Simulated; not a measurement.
# Magnetic transition of KNiF₃ from computed couplings

KNiF₃, cubic, space group Pm3̄m (No. 221), a = 4.000 Å. Exchange couplings were calculated with the PBE+U functional (a plane-wave cutoff of 420 eV and 3 × 6 × 6 k-points for the magnetic cell of 10 atoms), with U = 6 eV on Ni d, in the antiferromagnetic state. A classical Heisenberg model with these couplings (pairs out to 5.7 Å, 768 spins in a periodic cell) was then sampled by Monte Carlo. The order parameter is 1 when all spins follow the pattern of the state that the couplings come from.

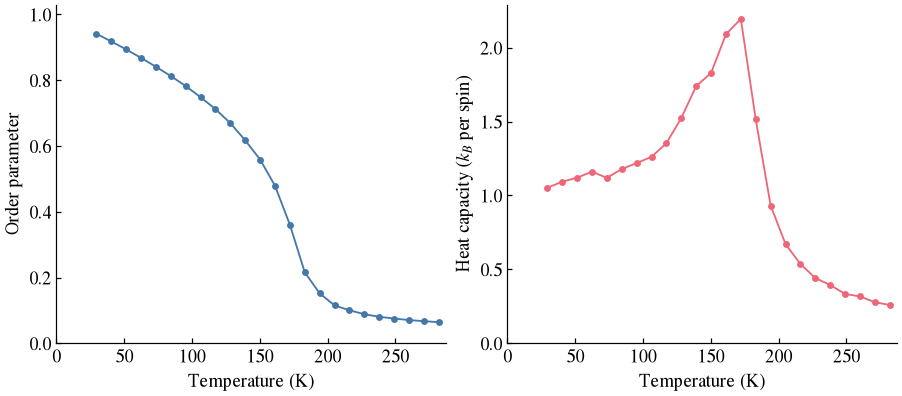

## Exercises

1. Read the transition temperature off the plots.
2. Mean-field theory with the same couplings gives 245 K. How far is that from the simulation, and why?

## Answers

1. The heat capacity is highest at 172 K, and the order parameter falls through one half at 158 K.
2. It lies 42 % above the peak. Mean-field theory leaves out fluctuations; the small cell also moves the peak down by a few per cent.

Above the transition the order parameter doesn't drop to zero, because the cell holds only 768 spins. The measured Néel temperature is about 245 K (arXiv:2110.13026); the peak computed here lies 30 % below it.

Cost of the run (SCF, exchange couplings and bands, from a saved state, PBE+U, spin-polarised, KNiF3, 10 atoms, k-mesh 3×6×6, cutoff 420 eV): 3.2 min of wall time on 4 threads of Intel Xeon Platinum 8581C at 2.10GHz (Emerald Rapids), shared host. The earlier runs whose files it reads are not counted.
